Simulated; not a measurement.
# Formation energy of V_Zn in ZnSe

A Zn vacancy (V_Zn) in ZnSe (F4̄3m), in a supercell of 54 atoms, by r²SCAN. Zero on the horizontal axis is the valence edge.

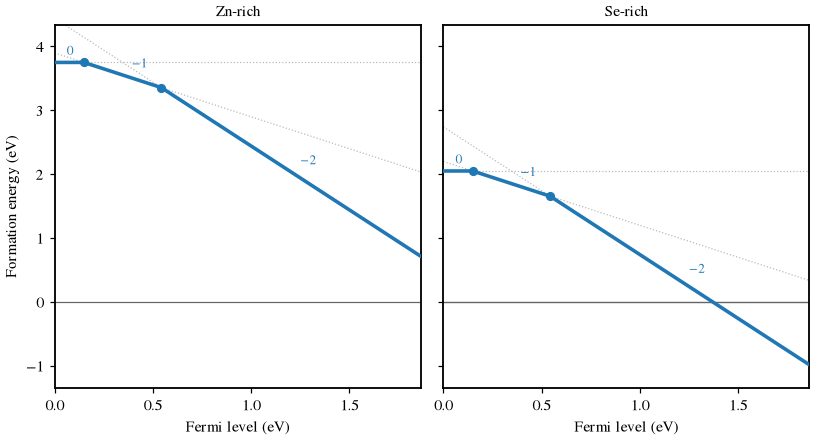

As the Fermi level rises through the gap, the lowest state goes 0 → −1 → −2. The transition levels are ε(0/−1) = 0.15 eV and ε(−1/−2) = 0.54 eV, counted from the valence edge. ε(0/−1) lies so close to a band edge that a cell of 54 atoms can't tell it from a shallow level. Going from Zn-rich to Se-rich conditions lowers all formation energies by 1.70 eV and leaves the transition levels where they are. Dotted lines continue the other charge states. Under Se-rich conditions the energy falls below zero for some positions of the Fermi level, where the crystal would take up the defect by itself. Compounds other than the host aren't considered in these limits. Charge states from +1 to −2 were run. In charge state +1 carriers would sit in a band of the host, so it is left out. Charged states carry corrections for the periodic images and the potential's zero, of up to 1.08 eV. The gap is 1.86 eV in r²SCAN, as a rule still less than the measured one.

Values given without a source come from calculations.

Wall times in the study that this comes from, which may hold more runs than are used here, on shared hosts:

| run | level | formula | atoms | charge | k-mesh | cutoff | hardware | runs | wall time |
| --- | --- | --- | --- | --- | --- | --- | --- | --- | --- |
| relaxation of atoms | r2SCAN | Zn26Se27 | 53 | -2 | 1×1×1 | 500 eV | 1 × NVIDIA H100 80GB HBM3 with 6 threads of AMD EPYC 7R13 (Zen 3) | 1 | 11 s |
| relaxation of atoms | r2SCAN, spin-polarised | Zn26Se27 | 53 | -1 | 1×1×1 | 500 eV | 1 × NVIDIA H100 80GB HBM3 with 6 threads of AMD EPYC 7R13 (Zen 3) | 1 | 30 s |
| relaxation of atoms | r2SCAN | Zn26Se27 | 53 | 0 | 1×1×1 | 500 eV | 1 × NVIDIA H100 80GB HBM3 with 6 threads of AMD EPYC 7R13 (Zen 3) | 1 | 21 s |
| relaxation of atoms | r2SCAN, spin-polarised | Zn26Se27 | 53 | 0 | 1×1×1 | 500 eV | 1 × NVIDIA H100 80GB HBM3 with 6 threads of AMD EPYC 7R13 (Zen 3) | 1 | 23 s |
| relaxation of atoms | r2SCAN, spin-polarised | Zn26Se27 | 53 | +1 | 1×1×1 | 500 eV | 1 × NVIDIA H100 80GB HBM3 with 6 threads of AMD EPYC 7R13 (Zen 3) | 2 | 33 to 38 s each |
| relaxation of atoms and bands | r2SCAN | ZnSe | 2 | 0 | 3×3×3 | 500 eV | 6 threads of AMD EPYC 7R13 (Zen 3) | 1 | 2.3 s |
| SCF, from a saved state | r2SCAN | Zn26Se27 | 53 | -2 | 2×2×2 | 500 eV | 1 × NVIDIA H100 80GB HBM3 with 6 threads of AMD EPYC 7R13 (Zen 3) | 1 | 15 s |
| SCF, from a saved state | r2SCAN | Zn26Se27 | 53 | 0 | 2×2×2 | 500 eV | 1 × NVIDIA H100 80GB HBM3 with 6 threads of AMD EPYC 7R13 (Zen 3) | 5 | 5.5 to 13 s each |
| SCF and fields at the nuclei, from a saved state | r2SCAN, spin-polarised | Zn26Se27 | 53 | -1 | 2×2×2 | 500 eV | 1 × NVIDIA H100 80GB HBM3 with 6 threads of AMD EPYC 7R13 (Zen 3) | 1 | 39 s |
| SCF and fields at the nuclei, from a saved state | r2SCAN, spin-polarised | Zn26Se27 | 53 | 0 | 2×2×2 | 500 eV | 1 × NVIDIA H100 80GB HBM3 with 6 threads of AMD EPYC 7R13 (Zen 3) | 1 | 35 s |
| SCF and fields at the nuclei, from a saved state | r2SCAN, spin-polarised | Zn26Se27 | 53 | +1 | 2×2×2 | 500 eV | 1 × NVIDIA H100 80GB HBM3 with 6 threads of AMD EPYC 7R13 (Zen 3) | 2 | 34 s each |
| SCF and bands | r2SCAN | ZnSe | 2 | 0 | 6×6×6 | 500 eV | 6 threads of AMD EPYC 7R13 (Zen 3) | 1 | 2.2 s |
| place-levels (post-processing) | r2SCAN | Zn26Se27 | 53 | 0 | – | – | 6 threads of AMD EPYC 7R13 (Zen 3) | 1 | 0.57 s |

Each time is that of one step. Some steps read the files of earlier runs, which need not all be listed here.
